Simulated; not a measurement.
# TbGa2F: what a guessed cell relaxes into, part 2 of 3

Aim: relax a trial structure of TbGa2F and see where it ends.

DFT PBE, scalar-relativistic, plane waves, PAW; 4f electrons in the core of a trivalent norm-conserving potential. The steps go on from the part before.

## Step 3: A loose first relaxation

File input.yaml:

```yaml
crystal:
  lattice:
    - [4.55312171, 0.0, 0.0]
    - [0.0, 4.55312171, 0.0]
    - [0.0, 0.0, 4.81075394]
  atoms:
    - { symbol: Tb, position: [0.0, 0.0, 0.0] }
    - { symbol: Ga, position: [0.0, 0.5, 0.0] }
    - { symbol: Ga, position: [0.5, 0.0, 0.0] }
    - { symbol: F, position: [0.0, 0.0, 0.5] }
basis:
  ecutwfc: 690
kpoints:
  mp_grid: { grid: [4, 4, 4] }
hamiltonian:
  xc: pbe
  pseudopotentials:
    kind: paw
    paw: { Tb: "pseudopotentials/pbe/nc/lanthanide_3plus/Tb.nc.paw" }
scf:
  occupations: { method: gaussian, width: 0.1 }
  lower_state_search: "off"
output:
  forces: true
  stress: true
  eigenvalues: true
relax:
  adjacent_minimum: "off"
  f_tol: 0.04
  max_steps: 70
  cell: { stress_tol: 0.4 }
```

On the command line:

```sh
dft run input.yaml --threads 1 --pin off --max-ram 2560MiB --backend cpu --events-out ev --progress --plain --runs-dir out
```

Standard output:

```text
Warning: RAYON_NUM_THREADS=1 ignored (pool sized by the plan → 1); use --threads N
Tb: read from a norm-conserving record beside PAW files; such a site has no one-centre terms, and under a hybrid no exact exchange with its core (scaled_semilocal), whatever hamiltonian.pseudopotentials.frozen_core_exchange says
Engine: dft, aarch64-unknown-linux-gnu
Pseudopotentials: kind: paw
Pseudopotential: Tb, nc, valence charge 11, recommended cutoff 680.284656 eV (normal), <dir>
Pseudopotential: Ga, paw, valence charge 13, recommended cutoff 420 eV (normal), Ga.paw
Pseudopotential: F, paw, valence charge 7, recommended cutoff 420 eV (normal), F.paw
Functional definition: PBE
  parameter kappa = 0.804
  parameter beta = 0.06672455060314922
  exchange = pbe_x(kappa = kappa, mu = beta*pi^2/3)
  correlation = pbe_c(beta = beta)
Crystal: 4 atoms, lattice volume = 99.731 Å³
Basis set: ecut = 690 eV, 4097 PW (Γ), exchange–correlation on 80×80×90 points (8 copies of the dense FFT grid, shifted against one another)
Bands: 27, of which v1, the nominal top of the filled ones, is band 22 counted from 1 (21 counted from 0)
Symmetry: 16 space group operations
Space group: P4/mmm (ITA 123), of the structure as read, at distance tolerance 4.6e-5 Å
k-points: 18 of 64
Non-local potential: Tb, projectors of the file, l = 0: 2, l = 1: 2, l = 2: 2, l = 3: 1
Non-local potential: Ga, projectors of the file, l = 0: 2, l = 1: 2, l = 2: 3, l = 3: 1
Non-local potential: F, projectors of the file, l = 0: 2, l = 1: 2, l = 2: 1
PAW form: soft (Blöchl's): semilocal exchange-correlation on the pseudo side does not see the compensation charge
PAW one-centre angular grid: Ga, 590 points (default); XC on 64 Gauss nodes
PAW one-centre angular grid: F, 110 points (default); XC on 64 Gauss nodes
Initial density: superposition of atomic densities (chi_scale 0.1, normalization cell, long waves kept (reshape's long-wave potential 0.47 eV rms))
Initial wavefunctions: pseudopotential atomic-orbital guess
Functional: x = pbe(κ = 0.804, μ = 0.2195149727645171), c = pbe(β = 0.06672455060314922)
SCF iter   1: F=—  HF=-9551.229812 eV  |F-HF|=—  |Δ(HF+E_count)|=         —  Δρ=4.05e-1  dr2=2.40e2  ethr=3.10e-3  ⟨swp⟩=6.1  Hψ=2391  notcnv=0
preconditioner: auto → LDOS  [metal: Δε(μ)=0.019 eV  Ē_g=16.387 eV  σ=0.100 eV  W_gap=0.11  n_scr=26 (ndim 8)  ℏωp=22.9 eV  f_vac=0.116  D(μ)=5.19/eV (n_scr^D=48)  β→1.0]
SCF iter   2: F=—  HF=-9545.196261 eV  |F-HF|=—  |Δ(HF+E_count)|=    6.03e0  Δρ=3.54e-1  dr2=4.76e1  ethr=3.10e-3  ⟨swp⟩=4.3  Hψ=1539  notcnv=0  defer=9
SCF iter   3: F=—  HF=-9535.105774 eV  |F-HF|=—  |Δ(HF+E_count)|=    1.01e1  Δρ=1.83e-1  dr2=1.96e1  ethr=3.10e-3  ⟨swp⟩=3.7  Hψ=1307  notcnv=0  defer=11
SCF iter   4: F=—  HF=-9530.146715 eV  |F-HF|=—  |Δ(HF+E_count)|=    4.96e0  Δρ=4.69e-2  dr2=3.54e0  ethr=3.10e-3  ⟨swp⟩=3.7  Hψ=1328  notcnv=0  defer=11
SCF iter   5: F=—  HF=-9529.423533 eV  |F-HF|=—  |Δ(HF+E_count)|=   7.23e-1  Δρ=3.16e-2  dr2=1.39e0  ethr=3.10e-3  ⟨swp⟩=2.9  Hψ=1141  notcnv=0  defer=11
SCF iter   6: F=—  HF=-9529.039209 eV  |F-HF|=—  |Δ(HF+E_count)|=   3.84e-1  Δρ=1.27e-2  dr2=2.43e-1  ethr=3.10e-3  ⟨swp⟩=3.1  Hψ=1079  notcnv=0  defer=12
SCF iter   7: F=—  HF=-9528.985240 eV  |F-HF|=—  |Δ(HF+E_count)|=   5.40e-2  Δρ=4.01e-3  dr2=2.37e-2  ethr=5.52e-4  ⟨swp⟩=2.8  Hψ=957  notcnv=0  defer=10
SCF iter   8: F=—  HF=-9528.991256 eV  |F-HF|=—  |Δ(HF+E_count)|=   6.02e-3  Δρ=6.15e-3  dr2=5.10e-2  ethr=5.38e-5  ⟨swp⟩=3.4  Hψ=984  notcnv=0  defer=10
SCF iter   9: F=—  HF=-9528.982982 eV  |F-HF|=—  |Δ(HF+E_count)|=   8.27e-3  Δρ=9.95e-4  dr2=6.47e-4  ethr=5.38e-5  ⟨swp⟩=2.6  Hψ=928  notcnv=0  defer=9
SCF iter  10: F=—  HF=-9528.983414 eV  |F-HF|=—  |Δ(HF+E_count)|=   4.31e-4  Δρ=9.01e-4  dr2=1.07e-3  ethr=1.47e-6  ⟨swp⟩=2.9  Hψ=872  notcnv=0  defer=9
SCF iter  11: F=—  HF=-9528.983223 eV  |F-HF|=—  |Δ(HF+E_count)|=   1.91e-4  Δρ=8.30e-5  dr2=6.20e-6  ethr=1.47e-6  ⟨swp⟩=2.8  Hψ=654  notcnv=0  defer=9
SCF iter  12: F=—  HF=-9528.983201 eV  |F-HF|=—  |Δ(HF+E_count)|=   2.21e-5  Δρ=4.89e-5  dr2=1.91e-6  ethr=1.41e-8  ⟨swp⟩=2.9  Hψ=923  notcnv=0  defer=9
SCF iter  13: F=-9528.983202 eV  HF=-9528.983202 eV  |F-HF|=1.94e-8  |Δ(HF+E_count)|=   5.55e-7  Δρ=6.82e-6  dr2=2.88e-8  ethr=2.27e-10  ⟨swp⟩=7.9  Hψ=3037  notcnv=0
SCF 1 converged in 13 iterations: F = -9528.983202 eV  dr2 = 2.88e-8
relax step   1: F+E_penalty+E_count = -9528.98320161 eV  Δ(F+E_penalty+E_count) = +0.000e0 eV  max|allowed force component| = 2.827e-28 eV/Å  Δτ_max = 0.0000 Å  P = +22.235 GPa  Ω = 99.731 Å³  (13 SCF iters, dr2 threshold 1.00e-7 eV, accepted)
Crystal: 4 atoms, lattice volume = 108.176 Å³
Basis set: ecut = 690 eV, 4433 PW (Γ), exchange–correlation on 80×80×90 points (8 copies of the dense FFT grid, shifted against one another)
Initial density: handed on by an earlier stage of this run
Initial wavefunctions: those handed on with the density
iter 1 solved again at ethr=8.62e-4 eV; its pass at ethr=3.10e-3 eV (dr2=3.79e-1 eV) is discarded
SCF iter   1: F=—  HF=-9530.999500 eV  |F-HF|=—  |Δ(HF+E_count)|=         —  Δρ=1.42e-2  dr2=3.80e-1  ethr=8.62e-4  ⟨swp⟩=1.9  Hψ=3594  notcnv=0
preconditioner: auto → LDOS  [metal: Δε(μ)=0.028 eV  Ē_g=15.117 eV  σ=0.100 eV  W_gap=0.15  n_scr=26 (ndim 8)  ℏωp=23.1 eV  f_vac=0.219  D(μ)=7.57/eV (n_scr^D=80)  β→1.0]
SCF iter   2: F=—  HF=-9530.884813 eV  |F-HF|=—  |Δ(HF+E_count)|=   1.15e-1  Δρ=6.00e-3  dr2=2.90e-2  ethr=8.62e-4  ⟨swp⟩=3.2  Hψ=852  notcnv=0
SCF iter   3: F=—  HF=-9530.908376 eV  |F-HF|=—  |Δ(HF+E_count)|=   2.36e-2  Δρ=3.39e-3  dr2=1.90e-2  ethr=6.60e-5  ⟨swp⟩=2.9  Hψ=1072  notcnv=0  defer=7
SCF iter   4: F=—  HF=-9530.910775 eV  |F-HF|=—  |Δ(HF+E_count)|=   2.40e-3  Δρ=1.91e-3  dr2=2.50e-3  ethr=4.31e-5  ⟨swp⟩=3.0  Hψ=954  notcnv=0  defer=7
SCF iter   5: F=—  HF=-9530.909914 eV  |F-HF|=—  |Δ(HF+E_count)|=   8.61e-4  Δρ=7.21e-4  dr2=3.89e-4  ethr=5.67e-6  ⟨swp⟩=3.0  Hψ=1068  notcnv=0  defer=7
SCF iter   6: F=—  HF=-9530.910252 eV  |F-HF|=—  |Δ(HF+E_count)|=   3.38e-4  Δρ=2.13e-4  dr2=3.12e-5  ethr=8.85e-7  ⟨swp⟩=3.8  Hψ=1132  notcnv=0  defer=7
SCF iter   7: F=—  HF=-9530.910333 eV  |F-HF|=—  |Δ(HF+E_count)|=   8.09e-5  Δρ=5.73e-5  dr2=2.71e-6  ethr=7.09e-8  ⟨swp⟩=3.7  Hψ=983  notcnv=0  defer=7
SCF iter   8: F=-9530.910336 eV  HF=-9530.910336 eV  |F-HF|=1.17e-7  |Δ(HF+E_count)|=   3.14e-6  Δρ=1.93e-5  dr2=2.40e-7  ethr=9.09e-10  ⟨swp⟩=11.4  Hψ=3180  notcnv=0
SCF 2 converged in 8 iterations: F = -9530.910336 eV  dr2 = 2.40e-7
relax step   2: F+E_penalty+E_count = -9530.91033642 eV  Δ(F+E_penalty+E_count) = -1.927e0 eV  max|allowed force component| = 5.769e-30 eV/Å  Δτ_max = 0.0000 Å  P = +13.773 GPa  Ω = 108.176 Å³  energy of the carried Pulay correction = -2.536e-4 eV  (8 SCF iters, dr2 threshold 4.00e-7 eV, accepted)
Crystal: 4 atoms, lattice volume = 115.410 Å³
Basis set: ecut = 690 eV, 4743 PW (Γ), exchange–correlation on 80×80×90 points (8 copies of the dense FFT grid, shifted against one another)
iter 1 solved again at ethr=3.36e-4 eV; its pass at ethr=3.10e-3 eV (dr2=1.48e-1 eV) is discarded
SCF iter   1: F=—  HF=-9532.400629 eV  |F-HF|=—  |Δ(HF+E_count)|=         —  Δρ=9.38e-3  dr2=1.47e-1  ethr=3.36e-4  ⟨swp⟩=1.7  Hψ=4070  notcnv=0
preconditioner: auto → LDOS  [metal: Δε(μ)=0.046 eV  Ē_g=14.973 eV  σ=0.100 eV  W_gap=0.26  n_scr=26 (ndim 8)  ℏωp=22.4 eV  f_vac=0.212  D(μ)=7.50/eV (n_scr^D=80)  β→1.0]
SCF iter   2: F=—  HF=-9532.353935 eV  |F-HF|=—  |Δ(HF+E_count)|=   4.67e-2  Δρ=3.95e-3  dr2=1.30e-2  ethr=3.35e-4  ⟨swp⟩=3.3  Hψ=1020  notcnv=0
SCF iter   3: F=—  HF=-9532.365021 eV  |F-HF|=—  |Δ(HF+E_count)|=   1.11e-2  Δρ=2.27e-3  dr2=5.34e-3  ethr=2.95e-5  ⟨swp⟩=3.1  Hψ=1265  notcnv=0  defer=7
SCF iter   4: F=—  HF=-9532.365910 eV  |F-HF|=—  |Δ(HF+E_count)|=   8.89e-4  Δρ=7.56e-4  dr2=5.87e-4  ethr=1.21e-5  ⟨swp⟩=3.2  Hψ=980  notcnv=0  defer=7
SCF iter   5: F=—  HF=-9532.365864 eV  |F-HF|=—  |Δ(HF+E_count)|=   4.62e-5  Δρ=4.28e-4  dr2=1.30e-4  ethr=1.33e-6  ⟨swp⟩=3.1  Hψ=1115  notcnv=0  defer=7
SCF iter   6: F=—  HF=-9532.365487 eV  |F-HF|=—  |Δ(HF+E_count)|=   3.76e-4  Δρ=1.05e-4  dr2=8.71e-6  ethr=2.95e-7  ⟨swp⟩=3.1  Hψ=1109  notcnv=0  defer=7
SCF iter   7: F=—  HF=-9532.365507 eV  |F-HF|=—  |Δ(HF+E_count)|=   1.93e-5  Δρ=3.91e-5  dr2=1.37e-6  ethr=1.98e-8  ⟨swp⟩=3.0  Hψ=1036  notcnv=0  defer=7
SCF iter   8: F=-9532.365510 eV  HF=-9532.365510 eV  |F-HF|=1.65e-7  |Δ(HF+E_count)|=   3.47e-6  Δρ=1.01e-5  dr2=1.28e-7  ethr=9.09e-10  ⟨swp⟩=12.3  Hψ=3451  notcnv=0
SCF 3 converged in 8 iterations: F = -9532.365510 eV  dr2 = 1.28e-7
relax step   3: F+E_penalty+E_count = -9532.36551042 eV  Δ(F+E_penalty+E_count) = -1.455e0 eV  max|allowed force component| = 2.761e-29 eV/Å  Δτ_max = 0.0000 Å  P = +9.449 GPa  Ω = 115.410 Å³  energy of the carried Pulay correction = -4.582e-4 eV  (8 SCF iters, dr2 threshold 4.00e-7 eV, accepted)
[... from here on, the SCF cycles and remarks between the steps are left out ...]
relax step   4: F+E_penalty+E_count = -9533.38454484 eV  Δ(F+E_penalty+E_count) = -1.019e0 eV  max|allowed force component| = 4.696e-30 eV/Å  Δτ_max = 0.0000 Å  P = +6.098 GPa  Ω = 122.307 Å³  energy of the carried Pulay correction = -6.424e-4 eV  (7 SCF iters, dr2 threshold 4.00e-7 eV, accepted)
relax step   5: F+E_penalty+E_count = -9534.04950063 eV  Δ(F+E_penalty+E_count) = -6.650e-1 eV  max|allowed force component| = 1.026e-29 eV/Å  Δτ_max = 0.0000 Å  P = +4.455 GPa  Ω = 129.127 Å³  energy of the carried Pulay correction = -8.141e-4 eV  (9 SCF iters, dr2 threshold 4.00e-7 eV, accepted)
relax step   6: F+E_penalty+E_count = -9534.41809222 eV  Δ(F+E_penalty+E_count) = -3.686e-1 eV  max|allowed force component| = 4.302e-30 eV/Å  Δτ_max = 0.0000 Å  P = +1.891 GPa  Ω = 139.477 Å³  energy of the carried Pulay correction = -1.051e-3 eV  (9 SCF iters, dr2 threshold 4.00e-7 eV, accepted)
relax step   7: F+E_penalty+E_count = -9534.53182005 eV  Δ(F+E_penalty+E_count) = -1.137e-1 eV  max|allowed force component| = 4.943e-30 eV/Å  Δτ_max = 0.0000 Å  P = +0.491 GPa  Ω = 146.939 Å³  energy of the carried Pulay correction = -1.213e-3 eV  (9 SCF iters, dr2 threshold 4.00e-7 eV, accepted)
relax step   8: F+E_penalty+E_count = -9534.53524544 eV  Δ(F+E_penalty+E_count) = -3.425e-3 eV  max|allowed force component| = 1.104e-29 eV/Å  Δτ_max = 0.0000 Å  P = -0.044 GPa  Ω = 149.338 Å³  energy of the carried Pulay correction = -1.261e-3 eV  (7 SCF iters, dr2 threshold 4.00e-7 eV, accepted)
relax step   9: F+E_penalty+E_count = -9534.71045904 eV  Δ(F+E_penalty+E_count) = -1.752e-1 eV  max|allowed force component| = 2.872e-29 eV/Å  Δτ_max = 0.0000 Å  P = +0.985 GPa  Ω = 149.338 Å³  stress off target by 1.42e0 GPa  SCF on the basis re-selected at this cell (its energy is not comparable with the rows above)  (9 SCF iters)
relax step  10: F+E_penalty+E_count = -9534.74015786 eV  Δ(F+E_penalty+E_count) = -2.970e-2 eV  max|allowed force component| = 6.705e-30 eV/Å  Δτ_max = 0.0000 Å  P = +0.259 GPa  Ω = 154.741 Å³  energy of the carried Pulay correction = -1.228e-4 eV  (8 SCF iters, dr2 threshold 4.00e-7 eV, accepted)
iter 1 solved again at ethr=3.72e-8 eV; its pass at ethr=3.10e-3 eV (dr2=1.64e-5 eV) is discarded
SCF iter   1: F=—  HF=-9534.739929 eV  |F-HF|=—  |Δ(HF+E_count)|=         —  Δρ=3.92e-5  dr2=3.73e-7  ethr=3.72e-8  ⟨swp⟩=6.2  Hψ=4048  notcnv=0
preconditioner: auto → LDOS  [metal: Δε(μ)=0.005 eV  Ē_g=12.303 eV  σ=0.100 eV  W_gap=0.03  n_scr=30 (ndim 8)  ℏωp=17.4 eV  f_vac=0.211  D(μ)=7.84/eV (n_scr^D=68)  β→1.0]
SCF iter   2: F=—  HF=-9534.740295 eV  |F-HF|=—  |Δ(HF+E_count)|=   3.66e-4  Δρ=7.44e-6  dr2=9.20e-8  ethr=8.48e-10  ⟨swp⟩=2.9  Hψ=989  notcnv=0
SCF iter   3: F=—  HF=-9534.740295 eV  |F-HF|=—  |Δ(HF+E_count)|=   1.53e-8  Δρ=4.14e-6  dr2=3.74e-8  ethr=2.09e-10  ⟨swp⟩=2.2  Hψ=584  notcnv=0
SCF iter   4: F=—  HF=-9534.740295 eV  |F-HF|=—  |Δ(HF+E_count)|=   2.00e-9  Δρ=2.39e-6  dr2=6.62e-9  ethr=8.50e-11  ⟨swp⟩=2.9  Hψ=907  notcnv=0
SCF iter   5: F=-9534.740295 eV  HF=-9534.740295 eV  |F-HF|=2.69e-10  |Δ(HF+E_count)|=   2.66e-9  Δρ=1.41e-6  dr2=2.21e-9  ethr=5.82e-12  ⟨swp⟩=7.1  Hψ=2466  notcnv=0
SCF 11 converged in 5 iterations: F = -9534.740295 eV  dr2 = 2.21e-9
relax step  11: F+E_penalty+E_count = -9534.74029549 eV  Δ(F+E_penalty+E_count) = -1.376e-4 eV  max|allowed force component| = 2.428e-30 eV/Å  Δτ_max = 0.0000 Å  P = +0.260 GPa  Ω = 154.741 Å³  stress off target by 3.79e-1 GPa  SCF on the basis re-selected at this cell (its energy is not comparable with the rows above)  (5 SCF iters)
basis re-selected at this cell: Δ(F+E_penalty+E_count) = -1.376e-4 eV, ΔP = +0.001 GPa vs the last step (what re-selecting the basis moved, of the pressure what is left beyond the Pulay correction that the steps carried, after the strain that the cell walked since its last selection, with what the two solves' SCF thresholds leave and, on support functions, any second-order correction that the steps lacked; it is no measure of the basis error at this ecutwfc). This SCF's stress stands 3.79e-1 GPa from its target on what of the cell is left free (relax.cell.stress_tol is 4.00e-1 GPa) and its largest allowed force component is 2.43e-30 eV/Å (relax.f_tol is 4.00e-2 eV/Å): within both
SCF converged after 5 iterations
Free energy (F): -9534.740295 eV
Harris-Foulkes:  -9534.740295 eV  (|F-HF|=2.69e-10)
Internal energy: -9534.701095 eV  (E = F + TS)
E sigma→0 (E₀):  -9534.720695 eV
Entropy (-TS):   -0.039200 eV (-9.800 meV/atom)
Fermi energy:    3.148759 eV
--- Per-component energies (eV) ---
  E_band       = -506.168735
  E_kinetic    = 712.655705
  E_local      = -6926.753539  (includes V_loc(G=0)·N_el)
  E_nonlocal   = 946.652867
  E_hartree    = 3021.022406
  E_xc         = -508.659742
  E_vxc        = -410.833626  (∫ρ·V_xc dr)
  E_paw        = -4167.234262  (= ΣΔE_a)
  E_vpaw       = -869.938010  (= ΣTr[D̂ρ^β])
  E_aug_tail   = 0.000181  (compensation charges beyond the density's cutoff)
  E_ewald      = -2612.384712
  E_smearing   = -0.039200  (= −TS)
  E_closure    = -0.000000  (closes the sum)
  Σ components = -9534.740295   (vs F -9534.740295, Δ=0.00e0)
--- Forces (eV/Å), atoms counted from 1 ---
  atom   1  Tb    -0.00000000    -0.00000000     0.00000000
  atom   2  Ga    -0.00000000     0.00000000     0.00000000
  atom   3  Ga    -0.00000000     0.00000000     0.00000000
  atom   4  F      0.00000000     0.00000000     0.00000000
  max |Σ_I F_I| component: 3.45e-30 eV/Å
--- Stress (GPa, compression-positive) ---
        0.379240       0.000000      -0.000000
        0.000000       0.379240       0.000000
       -0.000000       0.000000       0.021977
  P = ⅓ Tr σ = 0.2602 GPa (2.602 kbar)
--- Band table (eV; the first three rows and the last of 18) ---
  k-point 0: bands = ["-42.9573", "-22.0199", "-20.0356", "-19.6880", "-19.6880", "-11.9765", "-11.9711", "-11.9644", "-11.9644", "-11.8990", "-11.8990", "-11.8732", "-11.8726", "-11.8719", "-11.8531", "-3.2534", "-3.0929", "-3.0929", "-2.6991", "-2.2096", "3.1873", "3.1873", "4.7082", "5.5837", "5.6601", "5.6601", "5.6967"]
  k-point 1: bands = ["-42.9533", "-22.7445", "-19.6813", "-19.6813", "-18.9338", "-11.9726", "-11.9671", "-11.9656", "-11.9656", "-11.9005", "-11.9005", "-11.8728", "-11.8724", "-11.8714", "-11.8530", "-3.9223", "-3.2748", "-3.2748", "-3.0155", "-2.0161", "3.4045", "3.4045", "3.5673", "4.8445", "4.9603", "5.8355", "5.8355"]
  k-point 2: bands = ["-42.9493", "-23.1928", "-19.6745", "-19.6745", "-18.0597", "-11.9688", "-11.9668", "-11.9668", "-11.9632", "-11.9021", "-11.9021", "-11.8723", "-11.8722", "-11.8710", "-11.8529", "-5.0387", "-3.4450", "-3.4450", "-2.7457", "-1.7898", "2.4207", "3.6702", "3.6702", "3.9190", "4.9948", "6.0772", "6.0772"]
  k-point 17: bands = ["-42.9492", "-23.1928", "-19.6829", "-19.6829", "-18.0600", "-11.9686", "-11.9653", "-11.9653", "-11.9651", "-11.9013", "-11.8990", "-11.8610", "-11.8610", "-11.8509", "-11.8509", "-5.0339", "-3.4789", "-3.4789", "-1.7711", "-1.7711", "1.4840", "2.4945", "2.8736", "3.1762", "3.1762", "6.7966", "6.9081"]
--- Relaxed structure (9 steps of the walk, 9 accepted, 2 SCFs on fresh bases) ---
  F+E_penalty+E_count = -9534.74029549 eV   max|allowed force component| = 2.428e-30 eV/Å   (the final SCF, on the basis selected at the relaxed cell)
  cell:  # Å, volume = 154.7413 Å³
    - [6.007452560551783, 2.156827490110192e-33, -4.712327819149965e-34]
    - [2.156827490110192e-33, 6.007452560551782, -2.128020547605296e-33]
    - [9.00644932676242e-34, -2.2484317103381656e-33, 4.28771256568675]
  atoms:
    - { symbol: Tb, position: [-5.46436648677444e-35, 2.5797964668490505e-36, 2.1991249790257592e-36] }
    - { symbol: Ga, position: [-4.514379189377281e-34, 0.5, 3.6896430203654376e-37] }
    - { symbol: Ga, position: [0.5, -5.7411282393351034e-36, -3.252261496759203e-36] }
    - { symbol: F, position: [9.54501457139251e-34, 2.006651792702965e-36, 0.5] }
```

Wall time 80 s (1 thread of Arm Neoverse V2, shared host); peak memory 0.51 GiB.

The steps of the relaxation:

```
step  E - E(step 1) (eV/cell)  largest force component (eV/Å)  pressure (GPa)  volume (Å³)
   1                   0.0000                          0.0000           22.24        99.73
   2                  -1.9271                          0.0000           13.77       108.18
   3                  -3.3823                          0.0000            9.45       115.41
   4                  -4.4013                          0.0000            6.10       122.31
   5                  -5.0663                          0.0000            4.46       129.13
   6                  -5.4349                          0.0000            1.89       139.48
   7                  -5.5486                          0.0000            0.49       146.94
   8                  -5.5520                          0.0000           -0.04       149.34
   9                  -5.7273                          0.0000            0.98       149.34
  10                  -5.7570                          0.0000            0.26       154.74
  11                  -5.7571                          0.0000            0.26       154.74
```

Step 1 is the start. Steps 9, 11 each repeat the geometry before them on a plane-wave basis chosen anew, so the energy can jump there without any move.

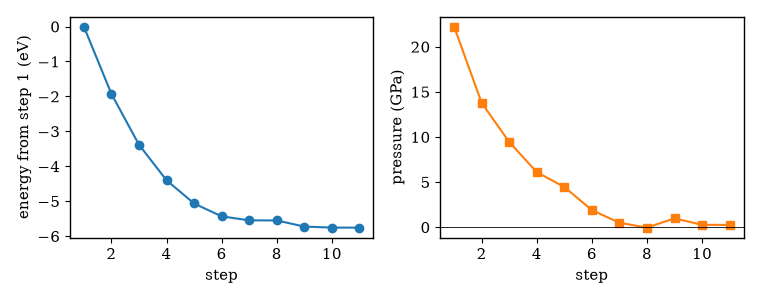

Energy and pressure along the relaxation.

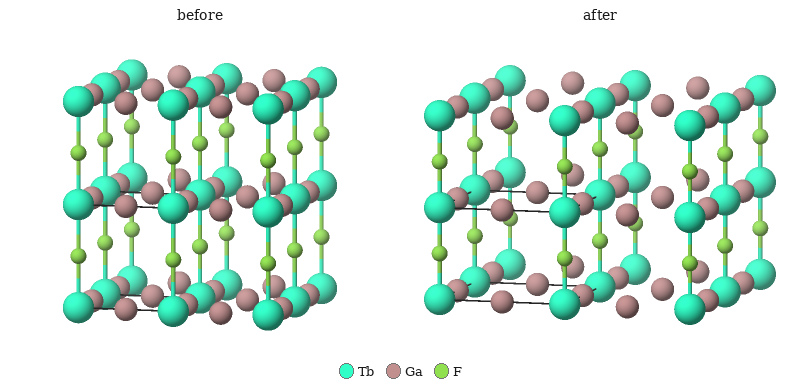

The structure before (left) and after (right) the relaxation, drawn at the same scale.

|  | before | after | change |
| --- | --- | --- | --- |
| a (Å) | 4.553 | 6.007 | +31.9 % |
| b (Å) | 4.553 | 6.007 | +31.9 % |
| c (Å) | 4.811 | 4.288 | -10.9 % |
| volume (Å³/atom) | 24.93 | 38.69 | +55.2 % |
| shortest distance (Å) | 2.277 | 2.144 | -5.8 % |
| space group (0.01 Å) | P4/mmm | P4/mmm | same |

Forces and stress were held to the start's 16 operations: a distortion of lower symmetry was not tested.

(Continued in part 3 of 3.)
